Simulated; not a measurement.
# Which axis? Three views of K₅Te₃

K₅Te₃ in the tetragonal space group I4/m; a = 13.743 Å and c = 6.452 Å. Cell and atoms were relaxed with r²SCAN.

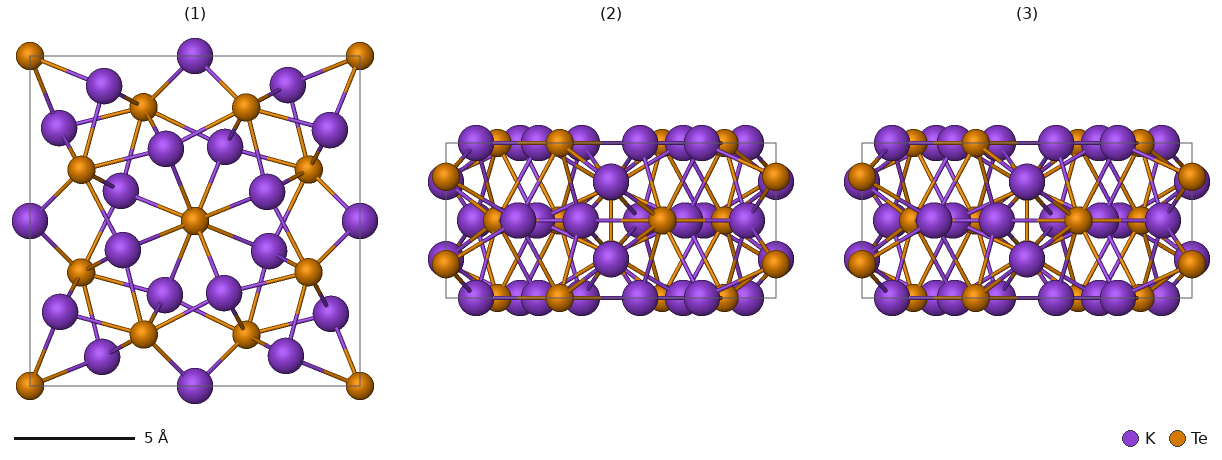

## Questions

1. Which panel looks down c?

## Answers

1. Panel (1). Down c the outline of a tetragonal cell is a square, 13.74 Å on a side. The other two show rectangles of 13.74 by 6.45 Å.

Atoms that lie behind one another merge in such a view: the 54 balls drawn show at 48 places down a, 48 places down b and 33 places down c.

The structure is taken as given: this run doesn't tell whether it is the form that the compound takes at room conditions.

Run time: 6.5 min on 4 threads of Arm Neoverse V2, shared host (cell relaxation, r2SCAN, K5Te3, 16 atoms, k-mesh 7×7×7, cutoff 500 eV).
